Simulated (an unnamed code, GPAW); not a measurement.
# Polarisability and absorbance of two-dimensional MoSeS (model structure), part 2 of 2

Aim: how much light one layer of MoSeS (model structure) absorbs, and at which energies. The cell was made here by substitution or stacking, whether or not such a phase is known. The cell is first relaxed with the unnamed code.

GPAW 26.7.0; DFT, PBE, plane-wave PAW (GPAW data sets), scalar-relativistic, RPA, optical limit.

So far: Starting point; Relaxation.

**3. Ground state**

First the ground state: is it a metal or has it a gap?

This step: DFT, PBE, plane-wave PAW (GPAW data sets), scalar-relativistic, ground state (GPAW 26.7.0).

The cell differs from the one that the last finished run ended in (c 30.293 → 19.130 Å).

The input, gs.py:

```python
from ase import Atoms
from ase.dft.bandgap import bandgap
from gpaw import GPAW, PW, FermiDirac

atoms = Atoms(['Mo', 'Se', 'S'],
              cell=[[3.251232339306, 0.000000002864, 0.000000000000],
                    [-1.625616172134, 2.815649798012, 0.000000000000],
                    [0.000000000000, 0.000000000000, 19.130296000000]],
              scaled_positions=[[0.000000000000, 0.000000000000, 0.495402978200],
                                [0.666666666667, 0.333333333333, 0.584474244100],
                                [0.666666666667, 0.333333333333, 0.415525755900]],
              pbc=[True, True, False])
atoms.calc = GPAW(mode=PW(450), xc='PBE', kpts={'size': (8, 8, 1), 'gamma': True},
                  occupations=FermiDirac(0.05), maxiter=150, txt='gs.txt')
print('energy (eV)', atoms.get_potential_energy())
print('Fermi level (eV)', atoms.calc.get_fermi_level())
print('valence electrons', atoms.calc.get_number_of_electrons())
print('gap (eV)', bandgap(atoms.calc, output=None)[0])
print('direct gap (eV)', bandgap(atoms.calc, direct=True, output=None)[0])
atoms.calc.write('gs.gpw')
```

Started as:

```bash
OMP_NUM_THREADS=1 python gs.py
```

Numbers of over 12 decimals in the logs are rounded to 6 here.

The program printed:

```text
__  _  _
 | _ |_)|_||  |
 |__||  | ||/\| - 26.7.0

Versions:
  Python: 3.12.14
  ASE:    3.29.0
  Numpy:  2.5.5
  Scipy:  1.18.1
  Libxc:  7.0.0

Input parameters:
  mode=PW(ecut=450.000000),
  kpts=MonkhorstPack(size=(8, 8, 1), gamma=True),
  maxiter=150,
  occupations=Occupations(name='fermi-dirac', width=0.05, fixmagmom=False),
  xc=XC(name='PBE')

Diagonalizing LCAO Hamiltonian
Converting LCAO to pw mode

            Se

       Mo

            S

Atoms  # Å, Bohr magnetons
|   | symbol |        x |        y |         z |    initial magnetic moments |
| 0 |     Mo | 0.000000 | 0.000000 |  9.477206 | ( 0.0000,  0.0000,  0.0000) |
| 1 |     Se | 1.625616 | 0.938550 | 11.181165 | ( 0.0000,  0.0000,  0.0000) |
| 2 |      S | 1.625616 | 0.938550 |  7.949131 | ( 0.0000,  0.0000,  0.0000) |

Unit cell  # Å
| periodic |         x |        y |         z |   lengths |     angles |
|      yes |  3.251232 | 0.000000 |  0.000000 |  3.251232 |  90.000000 |
|      yes | -1.625616 | 2.815650 |  0.000000 |  3.251232 |  90.000000 |
|       no |  0.000000 | 0.000000 | 19.130296 | 19.130296 | 120.000000 |

Number of symmetries: 6
Symmetry operations  # r_c * U_cc + t_c -> r_c
|   | kind |            matrix            |
| 0 |  σ   |  1, 1, 0,  0,-1, 0,  0, 0, 1 |
| 1 |  E   |  1, 0, 0,  0, 1, 0,  0, 0, 1 |
| 2 |  C3  |  0, 1, 0, -1,-1, 0,  0, 0, 1 |
| 3 |  σ   |  0,-1, 0, -1, 0, 0,  0, 0, 1 |
| 4 |  σ   | -1, 0, 0,  1, 1, 0,  0, 0, 1 |
| 5 |  C3  | -1,-1, 0,  1, 0, 0,  0, 0, 1 |

BZ-sampling:
  Number of BZ points: 64
  Number of IBZ points: 10

  Monkhorst-Pack size: [8, 8, 1]
  Monkhorst-Pack shift: [0.0625, 0.0625, 0.0]

K-points  # in reciprocal-cell coordinates
|   |                                coordinates |     weight |
| 0 | (  0.00000000,   0.00000000,   0.00000000) | 0.01562500 |
| 1 | (  0.12500000,   0.00000000,   0.00000000) | 0.09375000 |
| 2 | (  0.25000000,  -0.12500000,   0.00000000) | 0.09375000 |
| 3 | (  0.25000000,   0.00000000,   0.00000000) | 0.09375000 |
| 4 | (  0.37500000,  -0.12500000,   0.00000000) | 0.18750000 |
| 5 | (  0.37500000,   0.00000000,   0.00000000) | 0.09375000 |
| 6 | (  0.37500000,   0.37500000,   0.00000000) | 0.09375000 |
| 7 | (  0.50000000,   0.25000000,   0.00000000) | 0.09375000 |
| 8 | (  0.50000000,   0.37500000,   0.00000000) | 0.18750000 |
| 9 | (  0.50000000,   0.50000000,   0.00000000) | 0.04687500 |

Plane wave coefficients: 3835
Cutoff: 450.000000 eV

Spin-components: 1 (collinear spins)
Bands:           20
Projectors:      16
Spin-degeneracy: 2
Datatype:        complex128

Parallelization:
  kpt:    1
  domain: 1
  band:   1

Density:
  Valence electrons: 26.0
  Components: 1
  Grid points: [16 16 96]
  Charge: 0.0  # |e|

Potential:
  Grid points: [16 16 96]

species:
  Mo:
    name:    Molybdenum
    id:
    Z:       42.0
    valence: 14
    core:    28
    charge:  0.0  # [|e|]
    compensation charges:
      type: gauss
      rc: 0.38  # [Å]
      lmax: 2
    cutoffs:
      filter: 2.16  # [Å]
      core: 1.42  # [Å]
    projectors
    | kind |    occ | energy [eV] | rcut [Å] |
    |   4s |  2.000 |     -64.307 |    1.238 |
    |   5s |  1.000 |      -4.084 |    1.238 |
    |   4p |  6.000 |     -38.491 |    1.296 |
    |   5p |  0.000 |      -1.044 |    1.296 |
    |   4d |  5.000 |      -3.754 |    1.296 |
    |    d |        |      23.458 |    1.296 |

    Using partial waves for Mo as LCAO basis

  Se:
    name:    Selenium
    id:
    Z:       34.0
    valence: 6
    core:    28
    charge:  0.0  # [|e|]
    compensation charges:
      type: gauss
      rc: 0.27  # [Å]
      lmax: 2
    cutoffs:
      filter: 1.77  # [Å]
      core: 2.67  # [Å]
    projectors
    | kind |    occ | energy [eV] | rcut [Å] |
    |   4s |  2.000 |     -17.277 |    0.847 |
    |   4p |  4.000 |      -6.512 |    1.005 |
    |    s |        |       9.935 |    0.847 |
    |    p |        |      20.699 |    1.005 |
    |    d |        |       0.000 |    0.847 |

    Using partial waves for Se as LCAO basis

  S:
    name:    Sulfur
    id:
    Z:       16.0
    valence: 6
    core:    10
    charge:  0.0  # [|e|]
    compensation charges:
      type: gauss
      rc: 0.24  # [Å]
      lmax: 2
    cutoffs:
      filter: 1.77  # [Å]
      core: 1.66  # [Å]
    projectors
    | kind |    occ | energy [eV] | rcut [Å] |
    |   3s |  2.000 |     -17.254 |    0.974 |
    |   3p |  4.000 |      -7.008 |    0.979 |
    |    s |        |       9.957 |    0.974 |
    |    p |        |      20.203 |    0.979 |
    |    d |        |       0.000 |    0.900 |

    Using partial waves for S as LCAO basis

Reference energy: -187095.224660  # eV

eigensolver:
  PPCG
  Converge bands: occupied
  niter=2

density mixing:
  MSR1-Mixer
  Pratt-step length: 0.05
  Maximum mixing coefficient: 0.75
  Old densities: 10
  SVD Regularization: 0.005
  Good broyden scale: 1.0
  Trust region scale: 1.0
  Backstep threshold: 4.0
  History deletion threshold: 6.0
  Fourier metric: weight=20.0, sigma=0.015

occupation numbers:
  Fermi-Dirac:
    width: 0.0500  # eV

poisson solver:
  ecut: 3600.000000  # eV

xc functional:
  name: PBE with 2 nearest neighbor stencil

convergence criteria:
- Maximum [total energy] change in last 3 cyles: 0.0005 eV / valence electron
- Maximum integral of absolute [dens]ity change: 0.0001 electrons / valence electron
- Maximum integral of absolute [eigenst]ate change: 4e-08 eV^2 / valence electron
maximum number of iterations: 150

SCF iterations
|iter     |      energy | eigst |  dens |
|iter:   1||  -22.615747 | +0.30 |       |
|iter:   2||  -22.124911 | -1.36 | -0.99 |
|iter:   3||  -21.206524 | -1.06 | -1.06 |
|iter:   4||  -21.263261 | -1.66 | -1.48 |
|iter:   5||  -21.174258 | -1.95 | -1.64 |
|iter:   6||  -21.169027 | -2.68 | -1.87 |
|iter:   7||  -21.166552c| -3.44 | -2.31 |
|iter:   8||  -21.166511c| -4.45 | -2.94 |
|iter:   9||  -21.166508c| -5.47 | -3.44 |
|iter:  10||  -21.166508c| -6.42 | -4.14c|
|iter:  11||  -21.166509c| -7.21 | -4.71c|
|iter:  12||  -21.166509c| -7.75c| -5.43c|

Converged in 12 steps
Energy contributions relative to reference atoms: (reference = -187095.224660)

Energy contributions:
  Kinetic:           0.187439
  Coulomb:          -6.230635
  Zero:             -0.271382
  External:          0.000000
  Xc:              -14.851931
  Entropy:          -0.000000
  Spinorbit:         0.000000
  ----------------------------
  Free energy:     -21.166509
  Extrapolated:    -21.166509

dipole moment: (-2.187815, -12.773035, 0.053115)  # |e|*Ang

Fermi level: -0.484
Eigenvalues  # (at kpt = [0.000, 0.000, 0.000])
| band index |      eig [eV] | occ [0-2] |
|          0 |       -62.184 |     2.000 |
|        ... |               |           |
|          5 |       -14.192 |     2.000 |
|          6 |        -6.717 |     2.000 |
|          7 |        -3.733 |     2.000 |
|          8 |        -3.733 |     2.000 |
|          9 |        -3.178 |     2.000 |
|         10 |        -2.481 |     2.000 |
|         11 |        -2.481 |     2.000 |
|         12 |        -1.302 |     2.000 |
|         13 |         1.493 |     0.000 |
|         14 |         1.493 |     0.000 |
|         15 |         1.820 |     0.000 |
|         16 |         1.820 |     0.000 |
|         17 |         3.548 |     0.000 |
|         18 |         4.184 |     0.000 |
|         19 |         4.517 |     0.000 |

Gap: 1.693 eV
Transition (v -> c):
  (s=0, k=0, n=12, [0.00, 0.00, 0.00]) -> (s=0, k=6, n=13, [0.38, 0.38, 0.00])
Direct/indirect transitions are different
Direct gap: 1.804 eV
Transition at: (s=0, k=6, n=12, [0.38, 0.38, 0.00])
vacuum-level: 4.352  # V

--- standard output ---
energy (eV) -21.166509
Fermi level (eV) -0.484225
valence electrons 26.0
gap (eV) 1.692504
direct gap (eV) 1.803851
```

Read-outs, printed or worked out from the files:

* energy: -21.17 eV
* Fermi energy: -0.4842 eV
* gap on the k-mesh: 1.693 eV
* direct gap on the mesh: 1.804 eV
* electrons: 26

There is a gap, 1.69 eV on this mesh (points off the mesh can give less), so no carriers' term is needed.

**4. Bands for the response**

At the fixed density, many empty bands are solved on the mesh of the response, since the spectrum sums over them.

This step: DFT, PBE, plane-wave PAW (GPAW data sets), scalar-relativistic, bands at fixed density (GPAW 26.7.0).

The input, nscf.py:

```python
from ase.dft.bandgap import bandgap
from gpaw import GPAW, FermiDirac

calc = GPAW('gs.gpw').fixed_density(kpts={'size': (20, 20, 1), 'gamma': True}, nbands=52, convergence={'bands': 46},
                                    occupations=FermiDirac(0.001), txt='nscf.txt')
print('gap (eV)', bandgap(calc, output=None)[0])
print('direct gap (eV)', bandgap(calc, direct=True, output=None)[0])
print('top band over the Fermi level (eV)', min(calc.get_eigenvalues(kpt=k)[45] for k in range(len(calc.get_ibz_k_points()))) - calc.get_fermi_level())
calc.write('full.gpw', mode='all')
```

Started as:

```bash
OMP_NUM_THREADS=1 python nscf.py
```

The program printed:

```text
Diagonalizing LCAO Hamiltonian
Converting LCAO to pw mode
convergence criteria:
- Maximum integral of absolute [eigenst]ate change: 4e-08 eV^2 / valence electron
maximum number of iterations: 150

SCF iterations
|iter     |      energy | eigst |  dens |
|iter:   1||             | +3.40 |       |
|iter:   2||             | +2.06 |       |
|iter:   3||             | +1.16 |       |
|iter:   4||             | +0.16 |       |
|iter:   5||             | -0.73 |       |
|iter:   6||             | -1.63 |       |
|iter:   7||             | -2.43 |       |
|iter:   8||             | -3.24 |       |
|iter:   9||             | -3.95 |       |
|iter:  10||             | -4.66 |       |
|iter:  11||             | -5.26 |       |
|iter:  12||             | -5.84 |       |
|iter:  13||             | -6.29 |       |
|iter:  14||             | -6.73 |       |
|iter:  15||             | -7.09 |       |
|iter:  16||             | -7.48c|       |
SCF steps: 16
  __  _  _
 | _ |_)|_||  |
 |__||  | ||/\| - 26.7.0

Versions:
  Python: 3.12.14
  ASE:    3.29.0
  Numpy:  2.5.5
  Scipy:  1.18.1
  Libxc:  7.0.0

Input parameters:
  mode=PW(ecut=450.000000),
  convergence={'bands': 46},
  gpts=array([16, 16, 96]),
  kpts=MonkhorstPack(size=(20, 20, 1), gamma=True),
  maxiter=150,
  nbands=52,
  occupations=Occupations(name='fermi-dirac', width=0.001, fixmagmom=False),
  parallel={},
  xc=XC(name='PBE')

--- standard output ---
gap (eV) 1.570645
direct gap (eV) 1.600065
top band over the Fermi level (eV) 17.397729
```

Read-outs, printed or worked out from the files:

- gap on the k-mesh: 1.571 eV
- direct gap on the mesh: 1.600 eV

**5. Dielectric function, RPA**

Transitions between filled and empty bands, summed over the zone, give the optical response, so mesh, band count and broadening shape it.

The induced potential is part of this response.

This step: DFT, PBE, plane-wave PAW (GPAW data sets), scalar-relativistic, RPA, optical limit (GPAW 26.7.0).

The input, df.py:

```python
from gpaw.response.df import DielectricFunction

df = DielectricFunction('full.gpw', frequencies={'type': 'nonlinear', 'domega0': 0.03, 'omega2': 8},
                        ecut=50,
                        eta=0.05,
                        nbands=46,
                        truncation='2D',
                        txt='df.txt')
for direction in ['x', 'z']:
    df.get_polarizability(xc='RPA', direction=direction, filename=f'df_{direction}.csv')
```

Started as:

```bash
OMP_NUM_THREADS=1 python df.py
```

The program printed:

```text
Using integrator: PointIntegrator
NonLinearFrequencyDescriptor(from 0.000 to 84.484 eV, 525 points)
Nonperiodic BCs:  [False False  True]
Using integrator: PointIntegrator
NonLinearFrequencyDescriptor(from 0.000 to 84.484 eV, 525 points)
Nonperiodic BCs:  [False False  True]

Calculating chi0 body with:
    Ground state adapter containing:
    Number of spins: 1
    Number of kpoints: 400
    Number of irreducible kpoints: 44
    Number of completely occupied states: 13
    Number of partially occupied states: 13

    Linear response parametrization:
    q_c: [0.0, 0.0, 0.0]
    Number of frequency points: 525
    Planewave cutoff: 50.0
    Number of bands: 46
    Number of planewaves: 125
    Broadening (eta): 0.05

Integrating chi0 body.

Symmetries of q_c:
    Direct symmetries (Uq -> q): 6
    Indirect symmetries (TUq -> q): 6
In total 12 allowed symmetries.

44 groups of equivalent kpoints. 89.0% reduction.

Integral kind: spectral function

Calculating chi0 optical extensions with:
    Ground state adapter containing:
    Number of spins: 1
    Number of kpoints: 400
    Number of irreducible kpoints: 44
    Number of completely occupied states: 13
    Number of partially occupied states: 13

    Linear response parametrization:
    Number of frequency points: 525
    Planewave cutoff: 50.0
    Number of bands: 46
    Number of planewaves: 125
    Broadening (eta): 0.05
Integrating chi0 head and wings.

Symmetries of q_c:
    Direct symmetries (Uq -> q): 6
    Indirect symmetries (TUq -> q): 6
In total 12 allowed symmetries.

44 groups of equivalent kpoints. 89.0% reduction.

Integral kind: spectral function wings
```

This step gave:

- static polarisability along x: 6.758 Å

Some rows of df_x.csv (energy; Re and Im without local fields; Re and Im with them):

```text
0.000000, 7.184705, 0.000000, 6.758397, -0.000000
0.460735, 7.359998, 0.039689, 6.915782, 0.035548
0.943989, 8.038389, 0.111195, 7.517859, 0.097703
1.451455, 10.472275, 0.653728, 9.578949, 0.528259
1.984998, 11.096589, 2.550923, 10.170417, 2.044786
2.546682, 6.464360, 10.875065, 8.714165, 11.641668
3.138794, 0.291905, 9.150129, -0.051992, 10.138148
3.763875, 1.496785, 6.544985, 0.854751, 6.542387
4.424758, -1.245934, 4.769697, -1.818062, 4.694157
5.124608, -2.239459, 4.059178, -2.345703, 3.725915
5.866977, -1.811071, 4.827412, -1.130097, 4.448363
6.655862, -2.484344, 2.205245, -2.499351, 2.199125
7.495775, -1.728894, 1.295577, -1.841196, 1.391672
8.391833, -0.080783, 1.580192, -0.278074, 1.534368
9.349861, 0.346673, 1.252443, -0.064545, 1.068491
10.376517, -0.888604, 2.593717, -0.818179, 2.090621
11.479449, -1.043601, 2.034027, -0.887655, 1.624992
12.667487, -1.254760, 1.300503, -1.017620, 1.128184
13.950874, -0.980783, 1.073682, -0.779118, 0.766208
15.341572, -1.174234, 0.669063, -0.856895, 0.578001
16.853625, -0.982656, 0.444382, -0.528220, 0.472294
```

The absorbance of the free sheet, E ∥ x has structure finer than the step of the table below, so its rows give means over 1 eV, whole bins alone (the curve runs from 0 to 17.4 eV). Peaks (eV: height): 2.9: 23.7, 3.6: 19.8, 3.9: 17.5, 4.7: 14.9, 6.1: 14.8, 9.0: 9.04, 10.2: 14.2.

Sum at mesh points, not converged in k; values under the direct gap are tails of Lorentzian lines. Absorbance of the free sheet, E ∥ x against photon energy; means over each step:

| photon energy (eV) | absorbance of the free sheet, E ∥ x (%) |
| --- | --- |
| 1 | 0.132 |
| 2 | 5.21 |
| 3 | 16.6 |
| 4 | 15.1 |
| 5 | 12.3 |
| 6 | 12.2 |
| 7 | 7.67 |
| 8 | 5.35 |
| 9 | 7.34 |
| 10 | 11.5 |
| 11 | 11.0 |
| 12 | 9.02 |
| 13 | 8.19 |
| 14 | 6.61 |
| 15 | 5.91 |
| 16 | 4.50 |

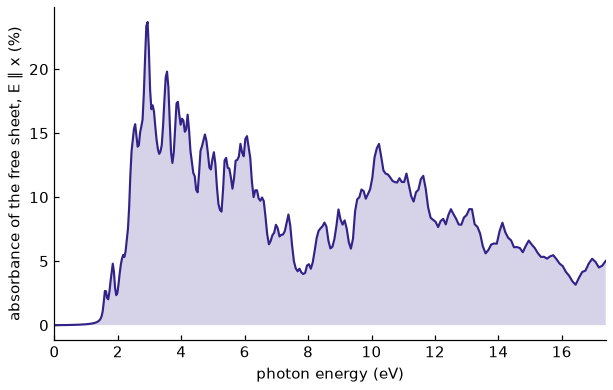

Absorbance of the free sheet, E ∥ x against photon energy.

The Im polarisability per area has structure finer than the step of the table below, so its rows give means over 1 eV, whole bins alone (the curve runs from 0 to 17.4 eV). Peaks (eV: height): E ∥ x 1.8: 4.32, 2.9: 17.0, 3.6: 11.1, 3.8: 8.63; E ∥ z 8.5: 0.124, 15.1: 0.220, 16.2: 0.257, 17.0: 0.252.

Sum at mesh points, not converged in k; values under the direct gap are tails of Lorentzian lines. Table of Im polarisability per area by photon energy; means over each step:

| photon energy (eV) | E ∥ x (Å) | E ∥ z (Å) |
| --- | --- | --- |
| 1 | 0.170 | 1.8e-4 |
| 2 | 4.18 | 7.5e-4 |
| 3 | 10.8 | 0.00811 |
| 4 | 7.19 | 0.0159 |
| 5 | 4.46 | 0.0165 |
| 6 | 3.70 | 0.0389 |
| 7 | 1.88 | 0.0518 |
| 8 | 1.11 | 0.0754 |
| 9 | 1.39 | 0.0943 |
| 10 | 2.05 | 0.0887 |
| 11 | 1.78 | 0.106 |
| 12 | 1.31 | 0.116 |
| 13 | 1.08 | 0.133 |
| 14 | 0.796 | 0.159 |
| 15 | 0.661 | 0.188 |
| 16 | 0.466 | 0.215 |

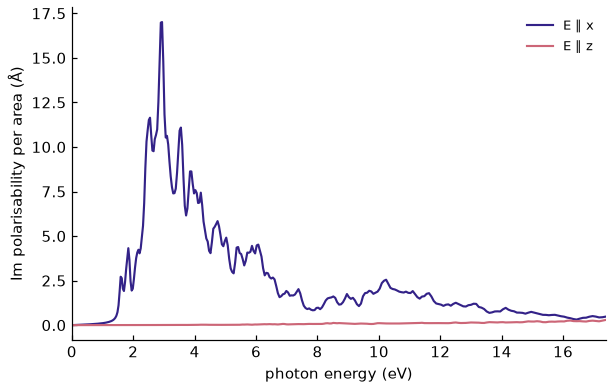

Im polarisability per area against photon energy.

**6. Outcome**

```yaml
static_polarisability_along_x: 6.76 Å
```

**Reading.** At this level (PBE, RPA) the MoSeS sheet has a static in-plane polarisability of 6.76 Å and absorbs 5.9 % of green light at normal incidence. On the mesh the gap is 1.57 eV and the least direct gap 1.60 eV. Excitons and phonon-assisted transitions are missing; PBE gaps are as a rule too small, which pulls the onset down and the polarisability up. The curves end at 17 eV, about where the summed bands run out. GPAW gives the polarisability directly, with the Coulomb interaction cut off across the sheet. The mesh misses the corner K of the hexagonal zone, so gaps read from it can be too wide where band edges lie there. In this version of GPAW the matrix elements of the optical limit are incomplete, which can lower ε − 1 by up to a tenth where first-row anions or d states rule, and shift it by more in d metals. The sum runs over mesh points 0.11 Å⁻¹ apart with no interpolation, so peaks are partly noise of the mesh and static values carry its error.

[Machine, clock and banner lines and Python warnings are left out of the logs.]

[Logs are printed without paths, hosts, clocks, repeated set-up lines and the standing remarks that a program may print on its own settings, such as how far it seeks lower states.]

[Hosts, paths, dates, database ids (printed as entryN), source tags and the programs' standing remarks are cut or masked in the printed files.]
